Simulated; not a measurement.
# Simulated XPS, UPS and emission spectra of PtSb2

Aim: the valence spectrum of PtSb2 from He I to hard X-rays, and which orbitals make each feature.

Method: DFT, PBE, plane-wave PAW, default files, scalar-relativistic, in the first sound run; inputs show where later runs differ.

### 1. The starting structure

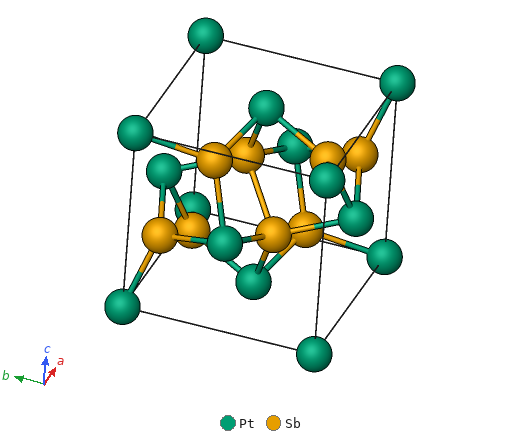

Start, viewed from a free direction; platinum teal, antimony orange. Bonds to atoms that aren't drawn are left out. Some periodic images of atoms are drawn too.

### 2. Self-consistent run, DOS and bands

The base run gives the projected DOS, from which the spectra are built. The DOS is taken on a denser mesh than the density.

input.yaml

```yaml
crystal:
  lattice:
    - [6.4423, 0.0, 0.0]
    - [0.0, 6.4423, 0.0]
    - [0.0, 0.0, 6.4423]
  atoms:
    - { symbol: Pt, position: [0.0, 0.5, 0.5] }
    - { symbol: Pt, position: [0.5, 0.5, 0.0] }
    - { symbol: Pt, position: [0.5, 0.0, 0.5] }
    - { symbol: Pt, position: [0.0, 0.0, 0.0] }
    - { symbol: Sb, position: [0.3753, 0.1247, 0.8753] }
    - { symbol: Sb, position: [0.1247, 0.8753, 0.3753] }
    - { symbol: Sb, position: [0.8753, 0.3753, 0.1247] }
    - { symbol: Sb, position: [0.6247, 0.6247, 0.6247] }
    - { symbol: Sb, position: [0.6247, 0.8753, 0.1247] }
    - { symbol: Sb, position: [0.8753, 0.1247, 0.6247] }
    - { symbol: Sb, position: [0.1247, 0.6247, 0.8753] }
    - { symbol: Sb, position: [0.3753, 0.3753, 0.3753] }
kpoints:
  mp_grid: { grid: [6, 6, 6] }
  band_path:
    path:
      - [[0.0, 0.0, 0.0], [0.0, 0.5, 0.0], [0.5, 0.5, 0.0], [0.0, 0.0, 0.0], [0.5, 0.5, 0.5], [0.0, 0.5, 0.0]]
      - [[0.5, 0.5, 0.5], [0.5, 0.5, 0.0], [0.5, 0.0, 0.0]]
    npoints: 12
scf:
  occupations: { method: fermi_dirac, width: 0.05 }
  n_extra_bands: 28
hamiltonian:
  xc: pbe
  pseudopotentials: { kind: paw }
output:
  forces: true
  stress: true
  dos:
    projected: true
    de: 0.05
    e_range: [-28, 12]
    nscf_kmesh: { grid: [8, 8, 8] }
  fatbands: true
```

Launch:

```bash
$ dft run input.yaml --threads 4 --pin off --max-ram 8192MiB --backend cpu --events-out ev --progress --plain --runs-dir out
```

Numbers of over 12 decimals in the logs are rounded to 6 here.

The log of the run:

```text
scf.n_extra_bands = 28 over 96 filled bands (N_el = 192.0): the run solves 124 bands
Engine: dft, x86_64-unknown-linux-gnu
Pseudopotentials: kind: paw
Pseudopotential: Pt, paw, valence charge 18, recommended cutoff 420 eV (normal), Pt.paw
Pseudopotential: Sb, paw, valence charge 15, recommended cutoff 420 eV (normal), Sb.paw
Functional definition: PBE
  parameter kappa = 0.804
  parameter beta = 0.066725
  exchange = pbe_x(kappa = kappa, mu = beta*pi^2/3)
  correlation = pbe_c(beta = beta)
Crystal: 12 atoms, lattice volume = 267.376 Å³
Basis set: ecut = 420 eV, 5185 PW (Γ), exchange–correlation on 90×90×90 points (8 copies of the dense FFT grid, shifted against one another)
Bands: 124, of which v1, the nominal top of the filled ones, is band 96 counted from 1 (95 counted from 0)
Symmetry: 24 space group operations
Space group: Pa-3 (ITA 205), of the structure as read, at distance tolerance 6.4e-5 Å
k-points: 24 of 216
Non-local potential: Pt, projectors of the file, l = 0: 3, l = 1: 2, l = 2: 2, l = 3: 1
Non-local potential: Sb, projectors of the file, l = 0: 2, l = 1: 2, l = 2: 2, l = 3: 2
PAW form: soft (Blöchl's): semilocal exchange-correlation on the pseudo side does not see the compensation charge
PAW one-centre angular grid: Pt, 590 points (default); XC on 64 Gauss nodes
PAW one-centre angular grid: Sb, 590 points (default); XC on 64 Gauss nodes
Initial density: superposition of atomic densities (neutral atoms: chi_scale 0, normalization atom), corrected by the library's trained network
Initial wavefunctions: pseudopotential atomic-orbital guess
Functional: x = pbe(κ = 0.804, μ = 0.219515), c = pbe(β = 0.066725)
SCF iter   1: F=—  HF=-101973.319496 eV  |F-HF|=—  |Δ(HF+E_count)|=         —  Δρ=3.44e-3  dr2=4.29e-2  ethr=1.77e-3  ⟨swp⟩=5.9  Hψ=11375  notcnv=0  defer=217
preconditioner: auto → Kerker (q_TF=auto, 2.582 Å⁻¹)  [metal: Δε(μ)=0.029 eV  Ē_g=9.955 eV  σ=0.050 eV  W_gap=0.14  n_scr=80 (ndim 8)  ℏωp=20.3 eV  f_vac=0.000  D(μ)=1.32/eV (n_scr^D=0)]
SCF iter   2: F=—  HF=-101973.313868 eV  |F-HF|=—  |Δ(HF+E_count)|=   5.63e-3  Δρ=1.27e-3  dr2=3.09e-3  ethr=2.23e-5  ⟨swp⟩=2.0  Hψ=4370  notcnv=0  defer=316
SCF iter   3: F=—  HF=-101973.314382 eV  |F-HF|=—  |Δ(HF+E_count)|=   5.15e-4  Δρ=7.24e-4  dr2=1.33e-3  ethr=1.61e-6  ⟨swp⟩=1.1  Hψ=2603  notcnv=0  defer=316
SCF iter   4: F=—  HF=-101973.314527 eV  |F-HF|=—  |Δ(HF+E_count)|=   1.45e-4  Δρ=1.53e-4  dr2=8.14e-5  ethr=6.92e-7  ⟨swp⟩=2.0  Hψ=3503  notcnv=0  defer=316
SCF iter   5: F=—  HF=-101973.314396 eV  |F-HF|=—  |Δ(HF+E_count)|=   1.32e-4  Δρ=3.20e-5  dr2=3.19e-6  ethr=4.24e-8  ⟨swp⟩=2.0  Hψ=3510  notcnv=0  defer=316
SCF iter   6: F=—  HF=-101973.314396 eV  |F-HF|=—  |Δ(HF+E_count)|=   6.51e-7  Δρ=1.19e-5  dr2=3.47e-7  ethr=1.66e-9  ⟨swp⟩=2.0  Hψ=4471  notcnv=0  defer=316
SCF iter   7: F=-101973.314396 eV  HF=-101973.314396 eV  |F-HF|=4.51e-10  |Δ(HF+E_count)|=   1.74e-7  Δρ=2.94e-6  dr2=2.58e-8  ethr=5.21e-11  ⟨swp⟩=12.1  Hψ=15014  notcnv=0
SCF 1 converged in 7 iterations: F = -101973.314396 eV  dr2 = 2.58e-8
  greatest PAW one-centre occupation: 1.000 electrons in one spin orbital (limit 2), on the Pt atom at site 3 (counted from 0), in its partial waves of l = 0
NSCF: frozen V_eff on 86 k-points
NSCF: frozen V_eff on 45 k-points
SCF converged after 7 iterations
Free energy (F): -101973.314396 eV
Harris-Foulkes:  -101973.314396 eV  (|F-HF|=4.51e-10)
Internal energy: -101973.302759 eV  (E = F + TS)
E sigma→0 (E₀):  -101973.308578 eV
Entropy (-TS):   -0.011637 eV (-0.970 meV/atom)
Fermi energy:    14.643795 eV
--- Per-component energies (eV) ---
  E_band       = -1979.551871
  E_kinetic    = 4223.786595
  E_local      = -19596.702144  (includes V_loc(G=0)·N_el)
  E_nonlocal   = 3702.430295
  E_hartree    = 8409.864058
  E_xc         = -2164.534944
  E_vxc        = -1995.389272  (∫ρ·V_xc dr)
  E_paw        = -74432.027678  (= ΣΔE_a)
  E_vpaw       = -5133.403436  (= ΣTr[D̂ρ^β])
  E_aug_tail   = 0.000766  (compensation charges beyond the density's cutoff)
  E_ewald      = -22116.119709
  E_smearing   = -0.011637  (= −TS)
  E_closure    = -0.000000  (closes the sum)
  Σ components = -101973.314396   (vs F -101973.314396, Δ=0.00e0)
--- Forces (eV/Å), atoms counted from 1 ---
  atom   1  Pt     0.00000000    -0.00000000    -0.00000000
  atom   2  Pt     0.00000000    -0.00000000    -0.00000000
  atom   3  Pt     0.00000000    -0.00000000     0.00000000
  atom   4  Pt     0.00000000    -0.00000000     0.00000000
  atom   5  Sb    -0.07056362     0.07056362    -0.07056362
  atom   6  Sb     0.07056362    -0.07056362    -0.07056362
  atom   7  Sb    -0.07056362    -0.07056362     0.07056362
  atom   8  Sb     0.07056362     0.07056362     0.07056362
  atom   9  Sb     0.07056362    -0.07056362     0.07056362
  atom  10  Sb    -0.07056362     0.07056362     0.07056362
  atom  11  Sb     0.07056362     0.07056362    -0.07056362
  atom  12  Sb    -0.07056362    -0.07056362    -0.07056362
  max |Σ_I F_I| component: 9.71e-17 eV/Å
--- Stress (GPa, compression-positive) ---
        6.162652      -0.000000       0.000000
       -0.000000       6.162652       0.000000
        0.000000       0.000000       6.162652
  P = ⅓ Tr σ = 6.1627 GPa (61.627 kbar)
--- Band table (eV; the first three rows and the last of 24) ---
  k-point 0: bands = [... 92 lower, 12.7988, 14.0642, 14.0642, 14.0642, 14.6255, 14.6255, 14.6255, 15.5350, ... 24 higher]
  k-point 1: bands = [... 92 lower, 12.6532, 13.8645, 13.8665, 14.5842, 14.7197, 14.7760, 14.7855, 15.6847, ... 24 higher]
  k-point 2: bands = [... 92 lower, 13.3683, 13.4540, 13.8419, 14.3430, 15.0559, 15.0765, 15.2972, 16.1419, ... 24 higher]
  k-point 23: bands = [... 92 lower, 13.9302, 13.9302, 13.9302, 13.9302, 14.5992, 14.5992, 14.5992, 14.5992, ... 24 higher]
```

The job ended after 65 s (4 threads of AMD EPYC 7B13 (Zen 3), shared host; peak memory 1.8 GiB).

Reading the cycles: dr2 is the Hartree energy of the density residual (eV), the measure of convergence; HF is the Harris–Foulkes estimate of the energy, which meets the free energy F at convergence.

This step gave:

| Item | Value |
| --- | --- |
| free energy | -101973.3144 eV |
| energy at zero smearing | -101973.3086 eV |
| smearing term TS | 0.01164 eV |
| Fermi energy | 14.64 eV |
| symmetry operations | 24 |
| pressure | 6.163 GPa |
| zero of energy | Fermi level |
| share of occupied states in no projected shell | 0.0126 of the occupied states in the window |
| DOS at the Fermi level | 0.2234 states/eV/cell |

The electronic bands at the labelled points (eV, zero at the Fermi level; # counts the bands kept):

```tsv
point	#37	#38	#39	#40	#41	#42	#43	#44
Γ	-1.84	-0.57	-0.57	-0.57	-0.01	-0.01	-0.01	0.90
X	-1.49	-1.49	-0.69	-0.69	0.77	0.77	1.51	1.51
M	-0.78	-0.78	-0.78	-0.78	1.74	1.74	1.74	1.74
Γ	-1.84	-0.57	-0.57	-0.57	-0.01	-0.01	-0.01	0.90
R	-0.71	-0.71	-0.71	-0.71	-0.04	-0.04	-0.04	-0.04
X	-1.49	-1.49	-0.69	-0.69	0.77	0.77	1.51	1.51
jump to R	-0.71	-0.71	-0.71	-0.71	-0.04	-0.04	-0.04	-0.04
M	-0.78	-0.78	-0.78	-0.78	1.74	1.74	1.74	1.74
X1	-1.49	-1.49	-0.69	-0.69	0.77	0.77	1.51	1.51
```

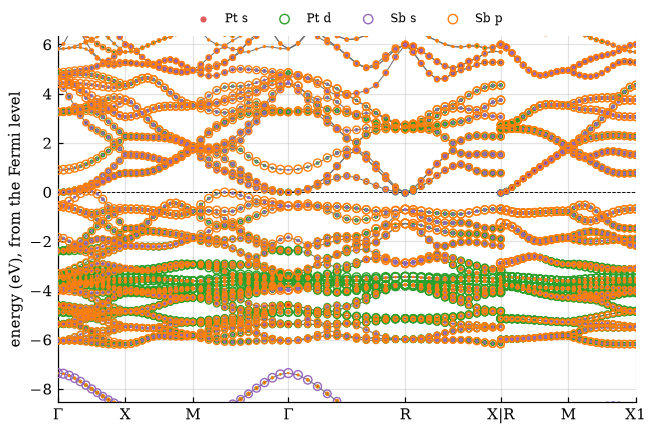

Electronic bands along the path; dots are coloured as in the legend, and their area grows with the weight.

The DOS has structure finer than the step of the table below, so its rows give means over 1 eV, whole bins alone (the curve runs from -14.3 to 7.67 eV). Peaks (eV: height): total -6.0: 18.2, -5.3: 24.9, -3.8: 25.8, -3.5: 39.2; Pt 5d -5.3: 13.6, -5.1: 11.7, -3.8: 22.2, -3.5: 35.6; Sb 5p -6.0: 9.90, -5.3: 9.69, -0.8: 9.79, 3.3: 8.13; Sb 5s -10.4: 7.00, -9.1: 8.00, -3.0: 0.992, 0.7: 0.974; Pt 6s -6.0: 2.10, -5.3: 0.925, 4.8: 1.92, 5.2: 2.10.

* holds the states left over by the projection beside any projected weight of its own. Table of DOS by E, zero at the Fermi level; means over each step; values in states/eV/cell:

```tsv
E (eV)	total	Pt 5d	Sb 5p	Sb 5s	Pt 6s	Pt 6p*	Sb 4d
-13	0.208	3.2e-4	0.00990	0.129	0.0682	6.2e-5	1.4e-5
-12	1.77	0.0150	0.233	1.12	0.396	0.00433	4.3e-4
-11	4.53	0.227	0.700	3.21	0.368	0.0208	0.00226
-10	2.22	0.246	0.287	1.55	0.125	0.00860	0.00140
-9	6.83	0.858	0.720	4.81	0.395	0.0411	0.00542
-8	0.443	0.0417	0.0429	0.330	0.0247	0.00362	3.2e-4
-7	0.00282	7.5e-5	9.9e-5	0.00257	3.4e-5	4.0e-5	1.2e-6
-6	7.44	2.47	3.95	0.293	0.671	0.0408	0.00687
-5	11.4	6.85	3.91	0.253	0.349	0.0572	0.0149
-4	19.2	15.2	2.84	0.551	0.469	0.167	0.0251
-3	10.3	6.76	2.51	0.616	0.256	0.156	0.0108
-2	7.96	2.39	4.82	0.409	0.115	0.227	0.00723
-1	6.57	0.770	5.09	0.261	0.0960	0.348	0.00459
0	1.92	0.340	1.26	0.196	0.0236	0.105	8.8e-4
1	5.23	1.18	2.96	0.745	0.113	0.227	0.00324
2	5.44	0.910	3.59	0.445	0.164	0.320	0.00375
3	7.19	0.817	5.04	0.318	0.375	0.629	0.00450
4	5.36	0.352	3.77	0.195	0.440	0.603	0.00303
5	5.56	0.121	2.21	0.228	1.56	1.44	0.00308
6	5.67	0.0583	0.987	0.0746	0.619	3.93	0.00109
7	7.44	0.0624	0.615	0.0443	0.265	6.45	5.6e-4
```

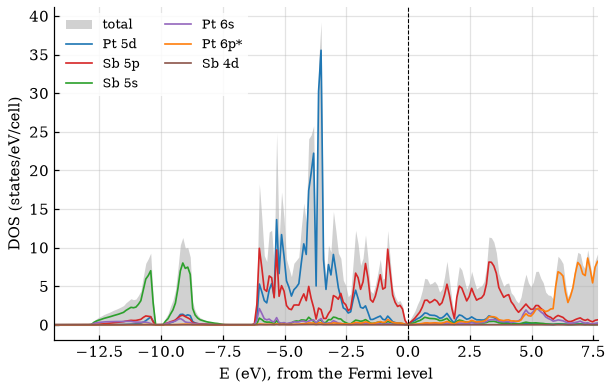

DOS, plotted against E.

Sums over each group's atoms; a table of it gives point samples, which can step over narrow peaks. DOS of the group against E, zero at the Fermi level; values in states/eV:

```tsv
E (eV)	Pt1: Pt 5d	Sb5: Sb 5p	Sb5: Sb 5s	Pt1: Pt 6s	Sb5: Sb 4d
-12.5	0.00202	0.0683	0.620	0.306	9.7e-5
-10.0	0.0189	0.0319	0.0918	0.0280	1.4e-4
-7.5	0.00191	0.00226	0.0424	8.9e-4	2.2e-5
-5.0	8.40	3.80	0.151	0.220	0.0173
-2.5	1.89	2.37	0.257	0.0780	0.00466
0.0	0.136	0.357	0.0693	0.00297	2.3e-4
2.5	0.899	4.10	0.343	0.224	0.00408
5.0	0.126	2.19	0.250	1.63	0.00313
7.5	0.0490	0.492	0.0278	0.151	4.5e-4
```

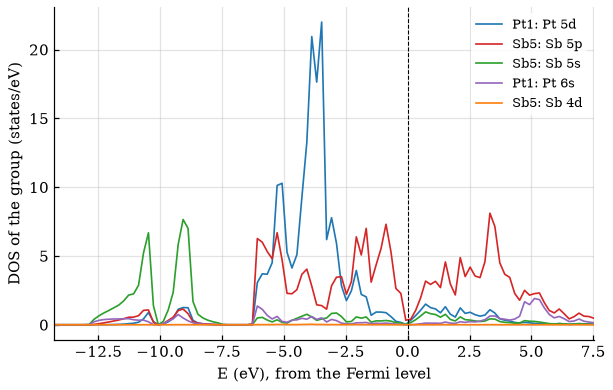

DOS of the group, plotted against E.

This run's widths, added to any smearing of the DOS itself: Gaussian 0.3 eV, Lorentzian 0.1 eV plus 0.05 an eV of depth. Table of intensity by binding energy, zero at the Fermi level; values in % of the maximum within 13 eV:

```tsv
binding energy (eV)	21.2 eV	100 eV	1486.7 eV	5414.7 eV	9251.7 eV
-1	0.631	0.512	0.596	0.640	0.701
0	2.57	1.41	2.09	2.35	2.69
1	18.7	9.06	14.5	16.4	18.8
2	29.2	21.1	25.9	27.8	30.2
3	47.8	45.0	47.2	48.6	50.6
4	83.6	81.5	83.0	83.7	84.7
5	47.6	42.7	45.5	46.4	47.6
6	25.5	19.4	23.4	25.3	28.0
7	2.79	2.55	2.97	3.39	3.98
8	1.91	2.68	3.35	4.64	6.49
9	6.11	11.1	14.4	21.4	31.5
10	2.58	4.65	6.18	9.25	13.7
11	2.28	5.39	7.63	12.0	18.4
12	-	2.30	3.41	5.58	8.71
13	-	0.736	1.04	1.65	2.52
14	-	0.321	0.424	0.618	0.897
```

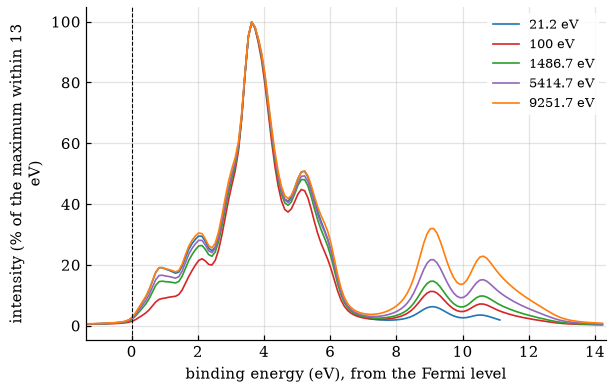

Intensity, plotted against binding energy.

Maxima picked by a test of local sharpness, so broad peaks and shoulders can be missing; peaks within 0.45 eV of a curve's cut are left out. Valence peaks, by row:

```tsv
photon energy (eV)	binding energy (eV)	height (% of the maximum within 13 eV)	main shell	its share (%)
21.2	9.1	6.255	Pt 5d	72.52
21.2	5.2	51.01	Pt 5d	80.1
21.2	3.65	100	Pt 5d	95.05
21.2	2.05	29.66	Pt 5d	61.4
21.2	0.85	19.21	Sb 5p	70.34
100	10.55	7.16	Sb 5s	64.04
100	9.05	11.31	Sb 5s	54.59
100	5.15	44.93	Pt 5d	94.38
100	3.65	100	Pt 5d	97.98
100	2.1	22.03	Pt 5d	87.03
1487	10.6	9.796	Sb 5s	67.53
1487	9.1	14.69	Sb 5s	60.16
1487	5.15	48.29	Pt 5d	85.5
1487	3.65	100	Pt 5d	95.42
1487	2.1	26.53	Pt 5d	70.36
1487	0.9	14.67	Sb 5p	55.31
5415	10.6	15.16	Sb 5s	76.84
5415	9.1	21.82	Sb 5s	71.34
5415	5.2	49.48	Pt 5d	81.52
5415	3.65	100	Pt 5d	93.83
5415	2.1	28.26	Pt 5d	64.96
5415	0.9	16.65	Sb 5p	57.33
9252	10.6	22.91	Sb 5s	82.67
9252	9.1	32.13	Sb 5s	78.75
9252	5.2	51.04	Pt 5d	77.04
9252	3.65	100	Pt 5d	91.47
9252	2.05	30.63	Pt 5d	57.23
9252	0.85	19.22	Sb 5p	59.64
```

Shapes are the site's partial DOS without matrix elements, which overweights lines from ligand s bands. The intensity, Pt L-beta5 by emission energy less the core level's binding energy, zero at the Fermi level; read off at these points:

```tsv
emission energy less the core level's binding energy (eV)	intensity, Pt L-beta5 (% of the unpolarised maximum)
-14	9.24
-13	11.5
-12	14.5
-11	18.6
-10	23.9
-9	30.9
-8	40.7
-7	54.9
-6	73.4
-5	91.2
-4	99.9
-3	93.3
-2	75.5
-1	56.2
0	40.4
1	29.1
```

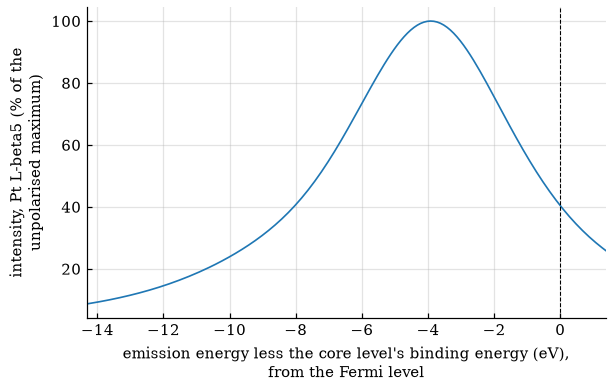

Intensity, Pt L-beta5 against emission energy less the core level's binding energy.

Window up to 7.7 eV. Shell moments, by row:

```tsv
element	shell	occupied states an atom	centre of occupied part (eV)	rms width of occupied part (eV)	centre up to the window's top (eV)	rms width up to the window's top (eV)
Pt	6s	0.8364	-6.998	3.386	-0.9002	6.411
Pt	6p*	0.2876	-2.786	2.406	5.614	2.745
Pt	5d	8.971	-4.125	1.52	-3.52	2.401
Sb	5s	1.698	-8.839	2.838	-7.268	4.749
Sb	5p	3.245	-3.729	2.619	-0.7379	4.099
```

Recipe: projected DOS times atomic cross section and asymmetry factor (unpolarised light, 90° from the beam), occupied states only, Fermi edge at 300 K, a Lorentzian width of 0.1 eV growing by 0.05 eV per eV of binding energy, and a resolution of 0.3 eV. Curves are cut 10 eV under the photon energy, above any shell that the free atom's threshold puts out of reach, or at the lower edge of the window: 11.2 eV at 21.2 eV, 14.3 eV at 100 eV, 14.3 eV at 1486.7 eV, 14.3 eV at 5414.7 eV and 14.3 eV at 9251.7 eV. A star in tables and legends marks shells that hold the states left over by the projection (1.3 % of the filled ones), a stand-in for orbitals that the files don't project on. Matrix elements of the solid and inelastic losses aren't modelled, nor non-dipole terms, which matter above 3 keV.

How the area divides among the shells (%):

```tsv
shell	21.2 eV	100 eV	1486.7 eV	5414.7 eV	9251.7 eV
Pt 6s	0.1	0.4	0.9	1.9	3.0
Pt 5d	77.5	86.5	75.0	67.0	57.9
Sb 5s	0.1	8.2	10.5	16.8	24.1
Sb 5p	22.0	4.5	13.1	14.0	14.7
```

At this lattice the functional leaves a pressure of 6.2 GPa, which widens the bands against the functional's own equilibrium. At the Fermi level the DOS is 0.22 states/eV a cell, a small value.

(Continued in part 2 of 3.)

[Logs are printed without paths, hosts, clocks, repeated set-up lines and the standing remarks that a program may print on its own settings, such as how far it seeks lower states.]

[Hosts, paths, dates, database ids (printed as entryN), source tags and the programs' standing remarks are cut or masked in the printed files.]

[Maps of the electrostatic potential energy from the program leave out the sawtooth potential of an applied field or a dipole correction, so their vacuum need not be flat; work functions include it.]

[Peak lists hold at most the 14 tallest peaks of each spectrum; further lines can be left out.]
